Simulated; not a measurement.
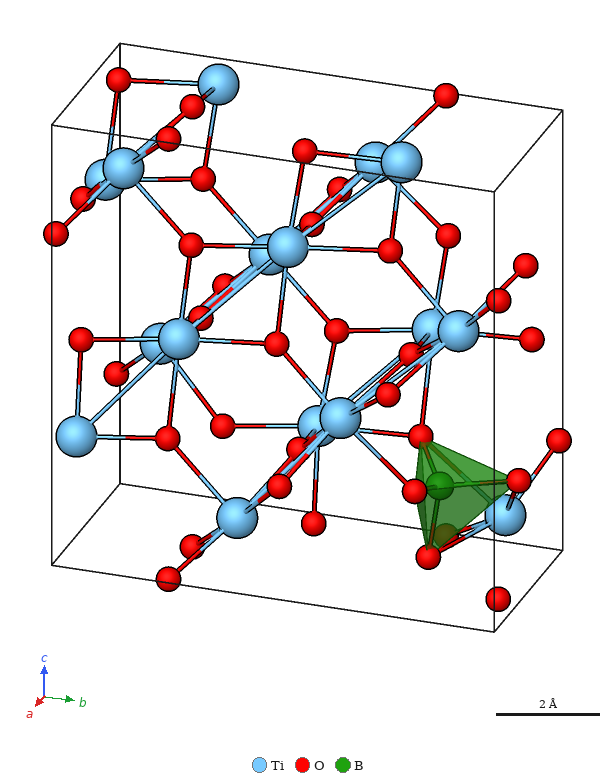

*The structure (polyhedral view of the cell of the calculation, seen slightly off an axis; polyhedra are completed across the faces of the cell). An atom can appear more than once, as a periodic image.*

## Run report: Ti16BO32, single-point calculation (part 1 of 2)

The run: single-point calculation of Ti16BO32 (defect cell, 49 atoms in the cell). Method and program: DFT PBE, scalar-relativistic, plane waves, PAW, spin-polarised.

The structure derives from a Materials Project entry.

## Log
```
Warning: the band count 212 (scf.n_extra_bands) hosts the net moment |M| = 1.6800 μB (N_el = 387) but caps the reachable moment at 2·n_bands − N_el = 37.0000 μB, below the 244 bands that the automatic rule leaves for it — a moment growing past the seed, or the majority channel's smearing tail, pins there with fewer empty majority states than that count leaves; raise or omit scf.n_extra_bands unless the cap is intended
Warning: checkpoint.read: spin seed differs: saved d094fe811146…, current 15bfcca5c7eb…; the loaded state replaces the seed-built initial guess (but the starting_ns of a DFT+U solve that opens without the state's occupation matrices), so the run may converge into the producing seed's basin, or, where the symmetry group that follows from this deck's starting moments and starting_ns does not hold the saved magnetisation, lose that magnetisation at its first build. Where atoms have moved since the state was saved, this difference can also decide whether moments are moved with them. A self-consistent run of this deck without the state starts from its starting moments and, under a DFT+U term, its starting_ns
scf.n_extra_bands = 18 over 194 filled bands (N_el = 387.0): the run solves 212 bands
Engine: dft, x86_64-unknown-linux-gnu
Pseudopotentials: kind: paw
Pseudopotential: Ti, paw, valence charge 12, recommended cutoff 420 eV (normal), Ti.paw
Pseudopotential: O, paw, valence charge 6, recommended cutoff 420 eV (normal), O.paw
Pseudopotential: B, paw, valence charge 3, recommended cutoff 420 eV (normal), B.paw
Functional definition: PBE
  parameter kappa = 0.804
  parameter beta = 0.06672455060314922
  exchange = pbe_x(kappa = kappa, mu = beta*pi^2/3)
  correlation = pbe_c(beta = beta)
Crystal: 49 atoms, lattice volume = 514.090 Å³
Basis set: ecut = 420 eV, 10071 PW (Γ), exchange–correlation on 90×120×120 points (8 copies of the dense FFT grid, shifted against one another)
Bands: 212, of which v1, the nominal top of the filled ones, is band 194 counted from 1 (193 counted from 0)
Symmetry: 1 space group operations
Space group: P1 (ITA 1), of the structure as read, at distance tolerance 8.0e-5 Å
Magnetic group: BNS 1.1 (UNI 1), of the structure as read, at distance tolerance 8.0e-5 Å
k-points: 8
Non-local potential: Ti, projectors of the file, l = 0: 3, l = 1: 2, l = 2: 3, l = 3: 1
Non-local potential: O, projectors of the file, l = 0: 2, l = 1: 2, l = 2: 1
Non-local potential: B, projectors of the file, l = 0: 2, l = 1: 2, l = 2: 1
PAW form: soft (Blöchl's): semilocal exchange-correlation on the pseudo side does not see the compensation charge
PAW one-centre angular grid: Ti, 590 points (default); XC on 64 Gauss nodes
PAW one-centre angular grid: O, 110 points (default); XC on 64 Gauss nodes
PAW one-centre angular grid: B, 110 points (default); XC on 64 Gauss nodes
Initial density: read from a saved state, or passed on in memory by an earlier SCF of this step, an earlier step, the calling program or the single point that the run made first
Starting moments: Σ|m| = 2.3 μB on 43 of 49 sites; this step starts from the density that it was given
Initial wavefunctions: pseudopotential atomic-orbital guess
Functional: x = pbe(κ = 0.804, μ = 0.2195149727645171), c = pbe(β = 0.06672455060314922)
iter 1 solved again at ethr=3.04e-8 eV; its pass at ethr=3.10e-3 eV (dr2=1.18e-4 eV) is discarded
SCF iter   1: F=—  HF=-58374.447169 eV  |F-HF|=—  |Δ(HF+E_count)|=         —  Δρ=5.16e-7 (↑3.58e-7 ↓5.16e-7)  dr2=7.87e-9  dr2_m=1.61e-10  M=-2.681 μB ∫|m|=3.320 μB  β_m=0.30  ethr=3.04e-8  ⟨swp⟩=5.4  Hψ=23847  notcnv=0
eigensolver tolerance schedule: the retry pair's looser diagonalisation over-reported the residual by 14972.62 of it (diagonalisation noise at 0.17 of the residual, at the tolerance the schedule requests for it); recorded, not acted on — ethr = c·dr2/N_el stays at c = 1.0e-1
preconditioner: auto → Kerker (q_TF=auto, 2.602 Å⁻¹)  [metal: Δε(μ)=0.011 eV  Ē_g=9.085 eV  σ=0.050 eV  W_gap=0.12  n_scr=156 (ndim 8)  ℏωp=26.4 eV  f_vac=0.024  D(μ)=18.55/eV (n_scr^D=156)]
spin=Collinear: Kerker preconditioning applied to the charge; magnetization (m = ρ↑ − ρ↓) channel mixes plain (no charge-response kernel on spin).
SCF iter   2: F=—  HF=-58374.446761 eV  |F-HF|=—  |Δ(HF+E_count)|=   4.08e-4  Δρ=2.56e-7 (↑2.30e-7 ↓2.56e-7)  dr2=4.56e-9  dr2_m=2.99e-11  M=-2.681 μB ∫|m|=3.320 μB  β_m=0.40  ethr=2.03e-12  ⟨swp⟩=5.3  Hψ=11455  notcnv=0
SCF iter   3: F=-58374.446761 eV  HF=-58374.446761 eV  |F-HF|=2.32e-9  |Δ(HF+E_count)|=  7.28e-12  Δρ=1.84e-7 (↑1.63e-7 ↓1.84e-7)  dr2=3.37e-9  dr2_m=1.33e-11  M=-2.681 μB ∫|m|=3.320 μB  ethr=1.18e-12  ⟨swp⟩=1.0  Hψ=6918  notcnv=0
SCF 1 converged in 3 iterations: F = -58374.446761 eV  dr2 = 3.37e-9
  greatest PAW one-centre occupation: 0.999 electrons in one spin orbital (limit 2), on the Ti atom at site 9 (counted from 0), in its partial waves of l = 0
NSCF: frozen V_eff on 8 k-points
SCF converged after 3 iterations
Magnetization: -2.6809 μB (192.1595 up, 194.8405 down)
Absolute magnetization: 3.3200 μB (∫|ρ↑−ρ↓|, with the PAW one-centre terms)
Spin contamination: 0.0133 ħ² per cell (⟨S²⟩ above its minimum at these occupations)
Per-site moments (μB) at R_I (Å): [(-0.06482316918562146, 0.7871448555634619), (-0.19721308657819822, 0.7708331374229775), (-0.1976652258128007, 0.7712331940109456), (-0.0918432686935821, 0.8116868333609728), (-0.030449253397963207, 0.738236070717057), (-0.0861199175983354, 0.7989844283710036), (-0.08683628399991071, 0.8016081596851966), (-0.2503939472710945, 0.8109574252267578), (-0.07363595787594536, 0.7481983618340557), (-0.12742108347389283, 0.7868976813972299), (-0.12661675305620723, 0.791159769083366), (-0.15835092218043934, 0.7925116754353133), (-0.12776406682368635, 0.7868815151637963), (-0.1583193965595974, 0.7923226323303587), (-0.0737886335737827, 0.7483114469954428), (-0.12684377132594907, 0.7912825231995871), (0.0056320620034220215, 0.7590729961201879), (0.009639107480992252, 0.8116868333609728), (0.009396523840831264, 0.8016081596851966), (0.015908908001241267, 0.7708331374229775), (0.008544964632363138, 0.8006415024191381), (0.005763604402106011, 0.738236070717057), (0.008410241852703114, 0.8000637849199641), (0.008567480767952105, 0.801116108968893), (0.00563809075232807, 0.7591131407586366), (0.009331365981546866, 0.7989844283710036), (0.009723470655839398, 0.8117591058411572), (0.015929953857722355, 0.7712331940109456), (0.008338508749295042, 0.7481983618340557), (0.009171069468818155, 0.8034193560968395), (0.0037036374260351165, 0.598380110434954), (0.00835836174305234, 0.7483114469954428), (0.01089189945321238, 0.791159769083366), (0.009769243930218567, 0.7923226323303587), (0.0015905376080864006, 0.5975574796556995), (0.010878029194974178, 0.7912825231995871), (0.010874101648052097, 0.7868815151637963), (0.008726975326361908, 0.7871448555634619), (0.00448402420733999, 0.8102581109772509), (0.010871125251784774, 0.7868976813972299), (0.008763910778607832, 0.7939345356965964), (0.003349403624925137, 0.6386308071283969), (0.016184296297118567, 0.7863227807532489), (0.009246469818414852, 0.8071240060455738), (0.008691586374402432, 0.7938606057142741), (0.01620326819707265, 0.786416818138543), (0.003359870324994599, 0.6387592269236824), (0.009276804567769822, 0.8097784165191962), (-0.00022189422465614716, 0.5975574796556995)]
Free energy (F): -58374.446761 eV
Harris-Foulkes:  -58374.446761 eV  (|F-HF|=2.32e-9)
Internal energy: -58374.423579 eV  (E = F + TS)
E sigma→0 (E₀):  -58374.435170 eV
Entropy (-TS):   -0.023183 eV (-0.473 meV/atom)
Fermi energy:    11.141814 eV
--- Per-component energies (eV) ---
  E_band       = -3161.703607
  E_kinetic    = 10025.355144
  E_local      = -25125.730606  (includes V_loc(G=0)·N_el)
  E_nonlocal   = 1599.119281
  E_hartree    = 9593.233469
  E_xc         = -3971.206566
  E_vxc        = -5026.852138  (∫ρ·V_xc dr)
  E_paw        = -21862.545809  (= ΣΔE_a)
  E_vpaw       = -3820.144521  (= ΣTr[D̂ρ^β])
  E_aug_tail   = 0.081506  (compensation charges beyond the density's cutoff)
  E_ewald      = -28632.729998
  E_smearing   = -0.023183  (= −TS)
  E_closure    = 0.000000  (closes the sum)
  Σ components = -58374.446761   (vs F -58374.446761, Δ=0.00e0)
--- Forces (eV/Å), atoms counted from 1 ---
  atom   1  Ti     0.00314190     0.00219779     0.02341111
  atom   2  Ti     0.00575376    -0.02301335    -0.01060790
  atom   3  Ti    -0.00370845    -0.02545494    -0.01208908
  atom   4  Ti     0.00318182     0.01292037    -0.01834435
  atom   5  Ti    -0.00358556    -0.00809523    -0.00440760
  atom   6  Ti     0.00503056    -0.00065773    -0.00752660
  atom   7  Ti    -0.00277090    -0.00618516    -0.01048488
  atom   8  Ti     0.00097157    -0.00792693     0.02433243
  atom   9  Ti    -0.00650992    -0.01411526     0.00058823
  atom  10  Ti    -0.02069264     0.01527541    -0.00090261
  atom  11  Ti     0.02674856     0.01061428     0.02877888
  atom  12  Ti    -0.00228570    -0.00505801     0.01000262
  atom  13  Ti     0.01967533     0.01537817    -0.00419770
  atom  14  Ti     0.00392675    -0.00527300     0.00610903
  atom  15  Ti    -0.00392644    -0.01099172     0.00257079
  atom  16  Ti    -0.02399610     0.01294425     0.03105894
  atom  17  O     -0.01470411    -0.00257934     0.01142361
  atom  18  O     -0.00054442    -0.00072075     0.01025718
  atom  19  O     -0.00449388    -0.00247474    -0.01665679
  atom  20  O      0.00460982     0.00105759    -0.00731849
  atom  21  O     -0.01190275     0.00721314    -0.00081652
  atom  22  O     -0.00081202     0.02670822    -0.00077528
  atom  23  O     -0.00037610    -0.00584932    -0.00530132
  atom  24  O      0.01281146     0.00360531    -0.00138133
  atom  25  O      0.01637951    -0.00368856     0.01171692
  atom  26  O      0.00201787    -0.00146310    -0.01760243
  atom  27  O     -0.00032056    -0.00074452     0.01308453
  atom  28  O     -0.00375078     0.00123968    -0.00664303
  atom  29  O      0.00249809    -0.00043210     0.00088733
  atom  30  O      0.00010474    -0.00444403    -0.00142021
  atom  31  O     -0.00090025    -0.02833553     0.02346423
  atom  32  O      0.00058111     0.00430316     0.00071884
  atom  33  O     -0.00854707     0.00077120     0.00069920
  atom  34  O      0.00134160    -0.00252400    -0.00032987
  atom  35  O     -0.00151971     0.00857191    -0.01093307
  atom  36  O      0.00889437    -0.00005839    -0.00003044
  atom  37  O      0.00161392     0.00067654    -0.00072506
  atom  38  O      0.00078727    -0.00475286    -0.00574487
  atom  39  O      0.00011652     0.00754289     0.00500790
  atom  40  O     -0.00123909     0.00255572    -0.00115359
  atom  41  O     -0.00282633    -0.00134417    -0.00885827
  atom  42  O      0.01228681     0.01207067    -0.00746197
  atom  43  O      0.00029197     0.00103172    -0.00280129
  atom  44  O     -0.00106538     0.00040036    -0.00012002
  atom  45  O      0.00146422    -0.00130404    -0.00855103
  atom  46  O      0.00044345     0.00087834    -0.00551830
  atom  47  O     -0.01460323     0.01363489    -0.00726211
  atom  48  O     -0.00075083     0.00111407    -0.00061831
  atom  49  B      0.00115816     0.00477362    -0.01751262
  max |Σ_I F_I| component: 1.48e-5 eV/Å
--- Band table (eV; the first three rows and the last of 16) ---
  k-point 0 ↑: bands = ["-47.7298", "-47.6568", "-47.6477", "-47.5762", "-47.5550", "-47.5510", "-47.5501", "-47.5409", "-47.5262", "-47.5181", "-47.5033", "-47.4740", "-47.4505", "-47.4258", "-47.4236", "-47.2548", "-24.2321", "-24.1625", "-24.1592", "-24.1145", "-24.1050", "-24.0855", "-24.0815", "-23.9930", "-23.9875", "-23.9334", "-23.9227", "-23.9104", "-23.9065", "-23.9006", "-23.8952", "-23.8928", "-23.8795", "-23.8722", "-23.8375", "-23.8307", "-23.8234", "-23.8061", "-23.7903", "-23.7891",
      "-23.7791", "-23.7655", "-23.7614", "-23.7449", "-23.7399", "-23.7384", "-23.7350", "-23.7127", "-23.7102", "-23.7061", "-23.7056", "-23.6957", "-23.6874", "-23.6847", "-23.6828", "-23.6537", "-23.6499", "-23.6430", "-23.6252", "-23.6203", "-23.6093", "-23.6006", "-23.4870", "-23.3472", "-10.6477", "-9.1813", "-8.9854", "-8.7537", "-8.7448", "-8.4857", "-8.3898", "-8.3045", "-8.2732", "-8.1982", "-8.1558", "-8.0640", "-7.9823", "-7.9787", "-7.9517", "-7.9126",
      "-7.8806", "-7.8625", "-7.8374", "-7.8244", "-7.7949", "-7.7636", "-7.7010", "-7.6716", "-7.6447", "-7.6361", "-7.5944", "-7.5062", "-7.4925", "-7.4462", "-7.4449", "-7.2225", "1.8747", "2.7493", "3.2240", "3.3949", "3.5937", "3.6431", "3.7809", "3.9118", "3.9571", "4.2291", "4.2646", "4.3158", "4.3370", "4.3758", "4.4214", "4.4580", "4.5130", "4.5225", "4.5400", "4.6015", "4.6093", "4.6856", "4.6944", "4.8123",
      "4.8347", "4.8361", "4.8654", "4.9101", "4.9592", "4.9793", "5.1027", "5.1476", "5.1943", "5.2552", "5.2692", "5.2712", "5.3305", "5.3837", "5.4726", "5.4734", "5.6024", "5.6468", "5.6788", "5.7436", "5.7948", "5.8481", "5.8755", "5.9795", "6.0689", "6.1128", "6.1331", "6.1671", "6.2680", "6.2913", "6.3094", "6.3307", "6.3581", "6.4200", "6.4578", "6.5081", "6.5319", "6.5599", "6.6089", "6.7269",
      "6.8245", "6.8598", "6.8898", "6.9143", "6.9881", "7.1494", "7.1503", "7.1891", "7.2008", "7.3429", "7.3747", "7.3924", "7.4572", "7.4754", "7.5035", "7.5119", "7.5815", "7.5979", "7.7073", "7.7124", "7.7293", "7.8327", "7.8843", "8.0417", "8.0756", "8.1490", "8.2059", "8.2177", "8.2930", "8.3375", "8.3839", "8.7614", "11.1403", "11.1706", "11.2597", "11.3638", "11.4195", "11.4704", "11.4912", "11.5776",
      "11.6414", "11.6720", "11.7264", "11.7448", "11.7580", "11.7811", "11.8121", "11.8831", "11.8864", "11.9501", "11.9744", "11.9918"]
```

Timing: the run behind this (49 atoms in its input, 3 SCF iterations) took 2.9 min on 4 threads of Intel Xeon Platinum 8259CL (Skylake/Cascade Lake), with a peak memory of 4.6 GiB. Command: `dft run input.yaml --threads 4 --pin off --max-ram 10240MiB --backend cpu --events-out ev --progress --plain --runs-dir out`. The machine was shared, so the time is rough. The program was a development build.
